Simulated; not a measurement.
**Zr_Zn in ZnO (P6_3mc), charge 0**

One charge state (0) of a substitutional impurity in ZnO (P6_3mc), run in a cell of 72 host atoms with 1 Zn taken out and 1 Zr put in.

Program: an electronic-structure code. Level of theory: plane-wave PAW DFT, r2SCAN; relaxation and single points of a defect supercell. Results are calculated unless marked as measured.

### 1. Starting point

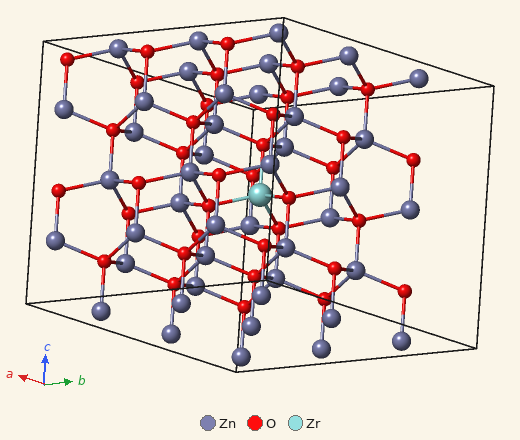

Start, viewed from a free direction; zinc blue, oxygen red, zirconium light teal. Some periodic images of atoms are drawn too.

The cell holds 72 atoms: 35 Zn, 36 O and 1 Zr. Cell: a = 9.705 Å, b = 9.705 Å, c = 10.424 Å, α = 90.0°, β = 90.0°, γ = 120.0°. It derives from ZnO (space group P6_3mc). Nearest the centre at fractional (0.444, 0.556, 0.500): Zr38 at 0.00 Å, O11 at 1.97 Å, O43 at 1.97 Å, O35 at 1.97 Å, O40 at 1.98 Å, Zn9 at 3.21 Å, Zn41 at 3.21 Å, Zn13 at 3.21 Å.

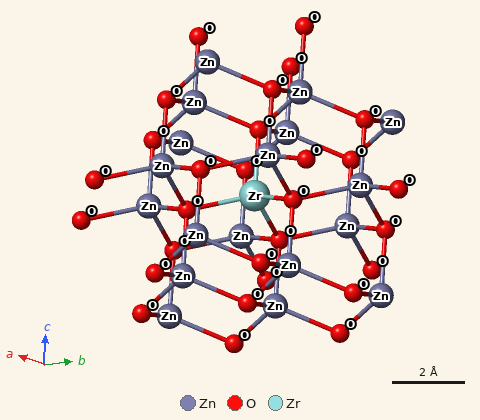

The atoms within 5 Å of the centre.

Coordinates:

```xyz
72
Lattice="9.7047 0.0000 0.0000 -4.8523 8.4045 0.0000 0.0000 0.0000 10.4244" Properties=species:S:1:pos:R:3 pbc="T T T"
Zn    1.6174    0.9338    2.6083
Zn    0.0000    1.8677    0.0022
O     1.6174    0.9338    4.5862
O     0.0000    1.8677    1.9801
Zn    1.6174    0.9338    7.8205
Zn    0.0000    1.8677    5.2144
O     1.6174    0.9338    9.7984
O     0.0000    1.8677    7.1923
Zn    0.0000    3.7353    2.6083
Zn   -1.6174    4.6692    0.0022
O     0.0000    3.7353    4.5862
O    -1.6174    4.6692    1.9801
Zn    0.0000    3.7353    7.8205
Zn   -1.6174    4.6692    5.2144
O     0.0000    3.7353    9.7984
O    -1.6174    4.6692    7.1923
Zn   -1.6174    6.5368    2.6083
Zn   -3.2349    7.4707    0.0022
O    -1.6174    6.5368    4.5862
O    -3.2349    7.4707    1.9801
Zn   -1.6174    6.5368    7.8205
Zn   -3.2349    7.4707    5.2144
O    -1.6174    6.5368    9.7984
O    -3.2349    7.4707    7.1923
Zn    4.8523    0.9338    2.6083
Zn    3.2349    1.8677    0.0022
O     4.8523    0.9338    4.5862
O     3.2349    1.8677    1.9801
Zn    4.8523    0.9338    7.8205
Zn    3.2349    1.8677    5.2144
O     4.8523    0.9338    9.7984
O     3.2349    1.8677    7.1923
Zn    3.2349    3.7353    2.6083
Zn    1.6174    4.6692    0.0022
O     3.2349    3.7353    4.5862
O     1.6174    4.6692    1.9801
Zn    3.2349    3.7353    7.8205
Zr    1.6174    4.6692    5.2144
O     3.2349    3.7353    9.7984
O     1.6174    4.6692    7.1923
Zn    1.6174    6.5368    2.6083
Zn    0.0000    7.4707    0.0022
O     1.6174    6.5368    4.5862
O     0.0000    7.4707    1.9801
Zn    1.6174    6.5368    7.8205
Zn    0.0000    7.4707    5.2144
O     1.6174    6.5368    9.7984
O     0.0000    7.4707    7.1923
Zn    8.0872    0.9338    2.6083
Zn    6.4698    1.8677    0.0022
O     8.0872    0.9338    4.5862
O     6.4698    1.8677    1.9801
Zn    8.0872    0.9338    7.8205
Zn    6.4698    1.8677    5.2144
O     8.0872    0.9338    9.7984
O     6.4698    1.8677    7.1923
Zn    6.4698    3.7353    2.6083
Zn    4.8523    4.6692    0.0022
O     6.4698    3.7353    4.5862
O     4.8523    4.6692    1.9801
Zn    6.4698    3.7353    7.8205
Zn    4.8523    4.6692    5.2144
O     6.4698    3.7353    9.7984
O     4.8523    4.6692    7.1923
Zn    4.8523    6.5368    2.6083
Zn    3.2349    7.4707    0.0022
O     4.8523    6.5368    4.5862
O     3.2349    7.4707    1.9801
Zn    4.8523    6.5368    7.8205
Zn    3.2349    7.4707    5.2144
O     4.8523    6.5368    9.7984
O     3.2349    7.4707    7.1923
```

Screening for the image-charge correction: ε∞ = (5.30, 5.30, 5.34), ε0 = (10.07, 10.07, 10.93), from a response run on this crystal (DFPT, PBEsol) at that run's own cell.

The cell's shortest repeat is 9.7 Å.

### 2. Geometry, r2SCAN

Each atom starts 0.05 Å or so off its site in a random direction: a symmetric start keeps its symmetry, and would miss off-centre moves and Jahn–Teller distortions. Forces are taken at one point at (¼, ¼, ¼).

q0.relax/input.yaml reads:

```yaml
crystal:
  lattice:
    - [3.23489549, 0.0, 0.0]
    - [-1.61744775, 2.80150168, 0.0]
    - [0.0, 0.0, 5.2122085]
  atoms:
    - { symbol: Zn, position: [0.66666667, 0.33333333, 0.50041752] }
    - { symbol: Zn, position: [0.33333333, 0.66666667, 0.00041752] }
    - { symbol: O, position: [0.66666667, 0.33333333, 0.87989248] }
    - { symbol: O, position: [0.33333333, 0.66666667, 0.37989248] }
  supercell: [3, 3, 2]
  defects: [{ substitution: { at: 37, symbol: Zr } }]
basis:
  ecutwfc: 500
  xc_grid: 2
hamiltonian:
  xc: r2scan
  pseudopotentials: { kind: paw, paw: { folder: soft_1 } }
kpoints:
  mp_grid: { grid: [1, 1, 1], shift: [0.25, 0.25, 0.25] }
scf:
  occupations: { method: fixed }
  max_iter: 100
output:
  forces: true
  charged_corrections: { epsilon: [5.3, 5.3, 5.34], static_epsilon: [10.07, 10.07, 10.93] }
relax:
  f_tol: 0.02
  max_steps: 80
  random_displacement: { amplitude: 0.05, seed: 211 }
checkpoint:
  write: "../q0.relax.run"
  compress: false
  write_wavefunctions: true
  write_every: 100000
```

Run with:

```console
> dft run input.yaml --threads 4 --pin off --max-ram 15073MiB --backend cpu --events-out ev --progress --plain --runs-dir out
```

Numbers of over 12 decimals in the logs are rounded to 6 here.

The log of the run:

```text
[... repeated set-up lines and file paths are left out, and long positions are rounded to six places ...]
Engine: dft, aarch64-unknown-linux-gnu
Pseudopotentials: kind: paw
Pseudopotential: Zn, paw, valence charge 12, recommended cutoff 500 eV (meta_gga), soft_1/Zn.paw
Pseudopotential: O, paw, valence charge 6, recommended cutoff 500 eV (meta_gga), soft_1/O.paw
Pseudopotential: Zr, paw, valence charge 12, recommended cutoff 500 eV (meta_gga), soft_1/Zr.paw
Functional definition: r2SCAN
  parameter k0 = 0.174
  parameter k1 = 0.065
  parameter a1 = 4.9479
  exchange = r2scan_x(k0 = k0, k1 = k1, a1 = a1)
  correlation = r2scan_c
Crystal: 72 atoms, lattice volume = 850.248 Å³
Basis set: ecut = 500 eV, 21561 PW (Γ), exchange–correlation on 144×144×160 points (8 copies of the dense FFT grid, shifted against one another)
Bands: 396, of which v1, the nominal top of the filled ones, is band 324 counted from 1 (323 counted from 0)
Symmetry: 1 space group operations
k-points: 1
Non-local potential: Zn, projectors of the file, l = 0: 2, l = 1: 2, l = 2: 3, l = 3: 1
Non-local potential: O, projectors of the file, l = 0: 2, l = 1: 2, l = 2: 1
Non-local potential: Zr, projectors of the file, l = 0: 3, l = 1: 2, l = 2: 2, l = 3: 1
PAW form: soft (Blöchl's): semilocal exchange-correlation on the pseudo side does not see the compensation charge
PAW frozen core: Zn, regenerated for the run's functional (the file was generated under x = pbe(κ = 0.804, μ = 0.219515), c = pbe(β = 0.066725))
PAW frozen core: O, regenerated for the run's functional (the file was generated under x = pbe(κ = 0.804, μ = 0.219515), c = pbe(β = 0.066725))
PAW frozen core: Zr, regenerated for the run's functional (the file was generated under x = pbe(κ = 0.804, μ = 0.219515), c = pbe(β = 0.066725))
PAW one-centre angular grid: Zn, 590 points (default); XC on 160 Gauss nodes
PAW one-centre angular grid: O, 302 points (default); XC on 160 Gauss nodes
PAW one-centre angular grid: Zr, 590 points (default); XC on 160 Gauss nodes
Initial density: superposition of atomic densities (chi_scale 0.1, normalization cell, long waves kept (reshape's long-wave potential 0.12 eV rms))
Initial wavefunctions: pseudopotential atomic-orbital guess
Functional: x = r2scan, c = r2scan; τ floored in thin density (d = 2e-4 eV/Å³)
SCF iter   1: F=—  HF=-141103.948449 eV  |F-HF|=—  |Δ(HF+E_count)|=         —  Δρ=1.21e-1  dr2=6.53e1  dr2_τ=1.68e0  ethr=3.10e-3  ⟨swp⟩=4.0  Hψ=1433  notcnv=0  defer=69
preconditioner: auto → Resta (q_TF=auto, 2.608 Å⁻¹)  ε∞=5.8  [insulator: Δε(μ)=0.454 eV  Ē_g=14.719 eV  n_scr=242 (ndim 8)  ℏωp=32.4 eV  f_vac=0.000  ε∞_Penn≈5.8]
SCF iter   2: F=—  HF=-141087.976754 eV  |F-HF|=—  |Δ(HF+E_count)|=    1.60e1  Δρ=2.97e-2  dr2=6.34e0  dr2_τ=3.04e-1  ethr=3.10e-3  ⟨swp⟩=2.0  Hψ=721  notcnv=0  defer=70
SCF iter   3: F=—  HF=-141087.284620 eV  |F-HF|=—  |Δ(HF+E_count)|=   6.92e-1  Δρ=2.11e-2  dr2=2.98e0  dr2_τ=6.96e-2  ethr=9.79e-4  ⟨swp⟩=2.0  Hψ=715  notcnv=0  defer=68
SCF iter   4: F=—  HF=-141087.300323 eV  |F-HF|=—  |Δ(HF+E_count)|=   1.57e-2  Δρ=8.11e-3  dr2=2.61e-1  dr2_τ=1.12e-2  ethr=4.60e-4  ⟨swp⟩=2.0  Hψ=617  notcnv=0  defer=68
SCF iter   5: F=—  HF=-141087.497840 eV  |F-HF|=—  |Δ(HF+E_count)|=   1.98e-1  Δρ=3.72e-3  dr2=1.10e-1  dr2_τ=7.64e-3  ethr=4.03e-5  ⟨swp⟩=3.0  Hψ=720  notcnv=0  defer=70
SCF iter   6: F=—  HF=-141087.466965 eV  |F-HF|=—  |Δ(HF+E_count)|=   3.09e-2  Δρ=1.44e-3  dr2=9.71e-3  dr2_τ=1.08e-4  ethr=1.70e-5  ⟨swp⟩=2.0  Hψ=651  notcnv=0  defer=70
SCF iter   7: F=—  HF=-141087.471455 eV  |F-HF|=—  |Δ(HF+E_count)|=   4.49e-3  Δρ=5.55e-4  dr2=1.63e-3  dr2_τ=1.13e-4  ethr=1.50e-6  ⟨swp⟩=2.0  Hψ=650  notcnv=0  defer=70
SCF iter   8: F=—  HF=-141087.471111 eV  |F-HF|=—  |Δ(HF+E_count)|=   3.44e-4  Δρ=2.38e-4  dr2=2.85e-4  dr2_τ=9.27e-6  ethr=2.52e-7  ⟨swp⟩=2.0  Hψ=642  notcnv=0  defer=70
SCF iter   9: F=—  HF=-141087.471087 eV  |F-HF|=—  |Δ(HF+E_count)|=   2.38e-5  Δρ=5.72e-5  dr2=2.44e-5  dr2_τ=1.72e-6  ethr=4.40e-8  ⟨swp⟩=2.0  Hψ=613  notcnv=0  defer=70
SCF iter  10: F=—  HF=-141087.471091 eV  |F-HF|=—  |Δ(HF+E_count)|=   3.95e-6  Δρ=4.35e-5  dr2=1.19e-5  dr2_τ=1.46e-6  ethr=1.54e-9  ⟨swp⟩=4.0  Hψ=1367  notcnv=0
SCF iter  11: F=-141087.471088 eV  HF=-141087.471090 eV  |F-HF|=1.51e-6  |Δ(HF+E_count)|=   1.35e-6  Δρ=1.85e-5  dr2=1.51e-6  dr2_τ=9.49e-8  ethr=1.54e-9  ⟨swp⟩=4.0  Hψ=1330  notcnv=0
SCF 1 converged in 11 iterations: F = -141087.471088 eV  dr2 = 1.51e-6
  greatest PAW one-centre occupation: 1.005 electrons in one spin orbital (limit 2), on the Zr atom at site 37 (counted from 0), in its partial waves of l = 0
relax step   1: F+E_penalty+E_count = -141087.47108843 eV  Δ(F+E_penalty+E_count) = +0.000e0 eV  max|allowed force component| = 1.756e0 eV/Å  Δτ_max = 0.0000 Å  (11 SCF iters, dr2 threshold 1.00e-5 eV, accepted)
[... the SCF cycles and remarks between the steps are left out from here to the last step ...]
relax step   2: F+E_penalty+E_count = -141088.48398461 eV  Δ(F+E_penalty+E_count) = -1.013e0 eV  max|allowed force component| = 1.075e0 eV/Å  Δτ_max = 0.0589 Å  (6 SCF iters, dr2 threshold 1.00e-4 eV, accepted)
relax step   3: F+E_penalty+E_count = -141089.17920352 eV  Δ(F+E_penalty+E_count) = -6.952e-1 eV  max|allowed force component| = 4.201e-1 eV/Å  Δτ_max = 0.1042 Å  (7 SCF iters, dr2 threshold 7.23e-5 eV, accepted)
relax step   4: F+E_penalty+E_count = -141089.19887899 eV  Δ(F+E_penalty+E_count) = -1.968e-2 eV  max|allowed force component| = 6.915e-2 eV/Å  Δτ_max = 0.0233 Å  (5 SCF iters, dr2 threshold 2.69e-5 eV, accepted)
SCF iter   1: F=—  HF=-141089.197971 eV  |F-HF|=—  |Δ(HF+E_count)|=         —  Δρ=5.36e-4  dr2=1.17e-3  dr2_τ=9.08e-3  ethr=2.30e-6  ⟨swp⟩=5.0  Hψ=897  notcnv=0  defer=70
SCF iter   2: F=—  HF=-141089.199626 eV  |F-HF|=—  |Δ(HF+E_count)|=   1.66e-3  Δρ=2.79e-4  dr2=2.60e-4  dr2_τ=1.43e-5  ethr=1.80e-7  ⟨swp⟩=2.0  Hψ=758  notcnv=0  defer=70
SCF iter   3: F=—  HF=-141089.199659 eV  |F-HF|=—  |Δ(HF+E_count)|=   3.25e-5  Δρ=7.84e-5  dr2=3.32e-5  dr2_τ=4.54e-6  ethr=4.01e-8  ⟨swp⟩=2.0  Hψ=654  notcnv=0  defer=65
SCF iter   4: F=—  HF=-141089.200348 eV  |F-HF|=—  |Δ(HF+E_count)|=   6.90e-4  Δρ=2.30e-5  dr2=3.07e-6  dr2_τ=4.41e-7  ethr=5.13e-9  ⟨swp⟩=2.0  Hψ=652  notcnv=0  defer=65
SCF iter   5: F=—  HF=-141089.200349 eV  |F-HF|=—  |Δ(HF+E_count)|=   9.25e-7  Δρ=8.87e-6  dr2=6.06e-7  dr2_τ=2.41e-8  ethr=4.73e-10  ⟨swp⟩=2.0  Hψ=655  notcnv=0  defer=65
SCF iter   6: F=—  HF=-141089.200349 eV  |F-HF|=—  |Δ(HF+E_count)|=   1.39e-7  Δρ=5.12e-6  dr2=1.87e-7  dr2_τ=8.10e-9  ethr=9.35e-11  ⟨swp⟩=2.0  Hψ=652  notcnv=0  defer=65
SCF iter   7: F=-141089.200349 eV  HF=-141089.200349 eV  |F-HF|=2.01e-9  |Δ(HF+E_count)|=   3.53e-8  Δρ=1.17e-6  dr2=8.43e-9  dr2_τ=5.72e-10  ethr=1.54e-11  ⟨swp⟩=4.0  Hψ=1331  notcnv=0
SCF 5 converged in 7 iterations: F = -141089.200349 eV  dr2 = 8.43e-9
relax step   5: F+E_penalty+E_count = -141089.20034945 eV  Δ(F+E_penalty+E_count) = -1.470e-3 eV  max|allowed force component| = 1.785e-2 eV/Å  Δτ_max = 0.0072 Å  (7 SCF iters, accepted)
NSCF: frozen V_eff on 1 k-points
the band table was solved once a step of the walk had ended and its energy, with any forces and stress, was formed, with the checks that follow a solve (1539 applications of the Hamiltonian). They found nothing against the state; [...]
iter 1 solved again at ethr=1.31e-12 eV; its pass at ethr=3.10e-3 eV (dr2=8.48e-9 eV) is discarded
SCF iter   1: F=—  HF=-141089.200349 eV  |F-HF|=—  |Δ(HF+E_count)|=         —  Δρ=1.17e-6  dr2=8.42e-9  dr2_τ=5.72e-10  ethr=1.31e-12  ⟨swp⟩=2.0  Hψ=1421  notcnv=0
SCF iter   2: F=-141089.200349 eV  HF=-141089.200349 eV  |F-HF|=5.82e-10  |Δ(HF+E_count)|=   2.65e-9  Δρ=6.75e-7  dr2=3.59e-9  dr2_τ=1.38e-10  ethr=1.30e-12  ⟨swp⟩=3.0  Hψ=725  notcnv=0
SCF 6 converged in 2 iterations: F = -141089.200349 eV  dr2 = 3.59e-9
NSCF: frozen V_eff on 1 k-points
the band table was solved once a step of the walk had ended and its energy, with any forces and stress, was formed, with the checks that follow a solve (1118 applications of the Hamiltonian). They found nothing against the state; [...]
SCF converged after 2 iterations
Free energy (F): -141089.200349 eV
Harris-Foulkes:  -141089.200349 eV  (|F-HF|=5.82e-10)
Internal energy: -141089.200349 eV  (E = F + TS)
E sigma→0 (E₀):  -141089.200349 eV
Fermi energy:    9.730897 eV
--- Per-component energies (eV) ---
  E_band       = 786.373528
  E_kinetic    = 11527.291487
  E_local      = -78737.555960  (includes V_loc(G=0)·N_el)
  E_nonlocal   = 31046.230948
  E_hartree    = 29688.482652
  E_xc         = -5131.954758
  E_vxc        = -5648.385057  (∫ρ·V_xc dr)
  E_paw        = -76062.304837  (= ΣΔE_a)
  E_vpaw       = -17111.271877  (= ΣTr[D̂ρ^β])
  E_aug_tail   = 0.011603  (compensation charges beyond the density's cutoff)
  E_vtau       = 333.087848  (kinetic-family band-sum trace: ∫τ·v_τ [+ j·A + Jᵃ·Aᵃ] dr)
  E_ewald      = -53411.695272
  E_core_change = -7.706213  (= ΣΔE_core)
  E_smearing   = -0.000000  (= −TS)
  E_closure    = 0.000000  (closes the sum)
  Σ components = -141089.200349   (vs F -141089.200349, Δ=0.00e0)
--- Forces (eV/Å), atoms counted from 1 ---
  atom   1  Zn     0.00050970     0.00588951     0.00426379
  atom   2  Zn     0.00153633     0.00065775    -0.00262691
  [... 6 atoms left out ...]
  atom   9  Zn    -0.01305730    -0.00388931     0.00532636
  [... 1 atom left out ...]
  atom  11  O     -0.00072239    -0.00174546    -0.00058866
  [... 1 atom left out ...]
  atom  13  Zn     0.00134714     0.00455704    -0.00185864
  [... 19 atoms left out ...]
  atom  33  Zn     0.00635742    -0.00534155    -0.01513272
  [... 1 atom left out ...]
  atom  35  O     -0.00991850     0.01127536     0.01799083
  [... 2 atoms left out ...]
  atom  38  Zr     0.01215143     0.00699271    -0.01723141
  [... 1 atom left out ...]
  atom  40  O      0.00659353    -0.00419478    -0.01691440
  atom  41  Zn     0.00206216     0.01147112     0.00153650
  [... 1 atom left out ...]
  atom  43  O      0.00272510    -0.01091629     0.00721018
  [... 1 atom left out ...]
  atom  45  Zn    -0.00356449    -0.00314822    -0.00323146
  [... 27 atoms left out ...]
  max |Σ_I F_I| component: 1.06e-2 eV/Å
--- Band table (eV) ---
  k-point 0: bands = ["-42.9610", "-20.6929", "-20.6831", "-20.6364", [... 388 left out ...] "17.4687", "17.6525", "17.7740", "17.8833"]
--- Relaxed structure (5 steps of the walk, 5 accepted, 0 SCFs on fresh bases) ---
  F+E_penalty+E_count = -141089.20034945 eV   max|allowed force component| = 1.785e-2 eV/Å
  atoms:
    - { symbol: Zn, position: [0.221070, 0.109778, 0.249464] }
    - { symbol: Zn, position: [0.109842, 0.219396, -3.5562741399422475e-5] }
    [... 6 atoms left out ...]
    - { symbol: Zn, position: [0.214219, 0.440746, 0.240436] }
    [... 1 atom left out ...]
    - { symbol: O, position: [0.219023, 0.442981, 0.439560] }
    [... 1 atom left out ...]
    - { symbol: Zn, position: [0.213917, 0.440672, 0.758678] }
    [... 19 atoms left out ...]
    - { symbol: Zn, position: [0.559212, 0.441135, 0.241225] }
    [... 1 atom left out ...]
    - { symbol: O, position: [0.557550, 0.443508, 0.440513] }
    [... 2 atoms left out ...]
    - { symbol: Zr, position: [0.443723, 0.555321, 0.495718] }
    [... 1 atom left out ...]
    - { symbol: O, position: [0.444043, 0.555472, 0.686349] }
    - { symbol: Zn, position: [0.558912, 0.785512, 0.240359] }
    [... 1 atom left out ...]
    - { symbol: O, position: [0.556909, 0.780233, 0.439581] }
    [... 1 atom left out ...]
    - { symbol: Zn, position: [0.559030, 0.785823, 0.758648] }
    [... 27 atoms left out ...]
```

The job ended after 3.5 min (4 threads of Arm Neoverse V1, shared host; peak memory 3 GiB).

Relaxation path:

| step | energy less that of the first step (eV) | largest force component (eV/Å) |
| --- | --- | --- |
| 1 | 0.0000 | 1.7565 |
| 2 | -1.0129 | 1.0754 |
| 3 | -1.7081 | 0.4201 |
| 4 | -1.7278 | 0.0692 |
| 5 | -1.7293 | 0.0178 |

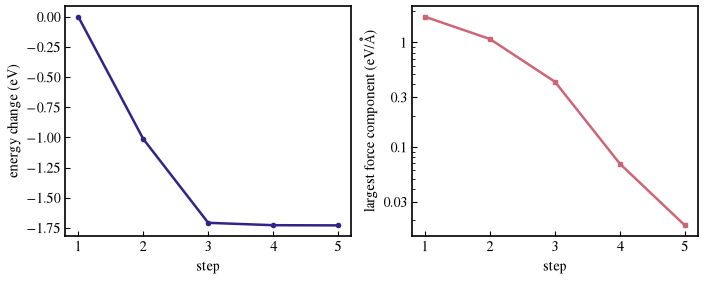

Energy and largest force along the relaxation.

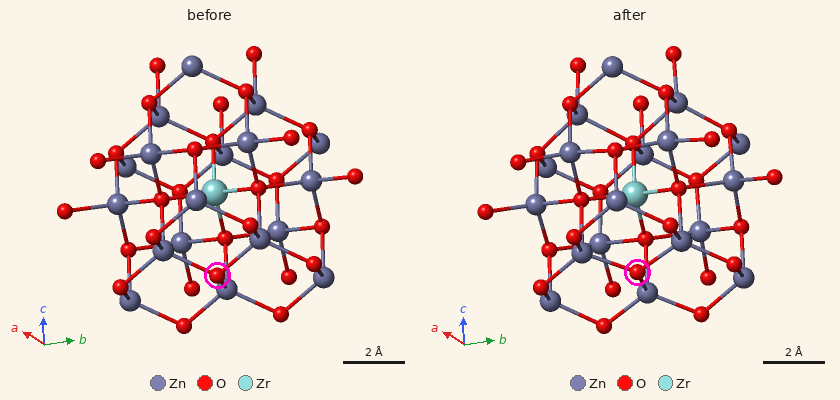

Before and after: the atoms that start within 5 Å of the centre. O36, which moves most, is ringed if it is among them.

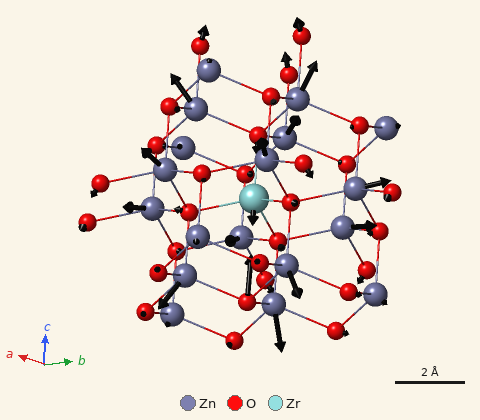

Displacements in the relaxation from the typed sites near the centre, exaggerated, the mean shift taken out; the longest in the cell stands for 0.14 Å.

The atoms that moved most (Å, from the sites as typed, ahead of the random displacement, the mean shift of all atoms taken out):

| atom | dx | dy | dz | length |
| --- | --- | --- | --- | --- |
| O36 | -0.003 | 0.000 | 0.139 | 0.139 |
| Zn9 | -0.057 | -0.032 | -0.106 | 0.124 |
| Zn41 | -0.002 | 0.064 | -0.106 | 0.124 |
| Zn33 | 0.054 | -0.029 | -0.097 | 0.115 |
| Zn37 | 0.059 | -0.035 | 0.088 | 0.111 |
| Zn13 | -0.060 | -0.033 | 0.085 | 0.109 |
| Zn45 | -0.003 | 0.066 | 0.084 | 0.107 |
| Zn62 | 0.093 | 0.026 | 0.023 | 0.100 |

The largest force component ends at 0.0178 eV/Å, within the tolerance of 0.02 eV/Å. The energy fell by 1.73 eV, counted from the randomly displaced start.

Neighbours of Zr38 at the end:

| atom | distance (Å) |
| --- | --- |
| O11 | 1.977 |
| O43 | 1.979 |
| O35 | 1.982 |
| O40 | 1.987 |
| O36 | 3.045 |
| Zn33 | 3.281 |
| Zn9 | 3.287 |
| Zn41 | 3.291 |
| Zn14 | 3.313 |
| Zn46 | 3.317 |
| Zn6 | 3.320 |
| Zn30 | 3.321 |
| Zn70 | 3.330 |
| Zn62 | 3.332 |

(Continued in part 2 of 2.)

[Logs are printed without paths, hosts, clocks, repeated set-up lines and the standing remarks that a program may print on its own settings, such as how far it seeks lower states.]

[Hosts, paths, dates, database ids (printed as entryN), source tags and the programs' standing remarks are cut or masked in the printed files.]

[A defect's name tells the site on which it was built; relaxed atoms can leave that site.]

[For some hosts the program warned that the k-mesh of the response run may be too coarse for force constants and the static dielectric constant; such warnings are not shown here.]
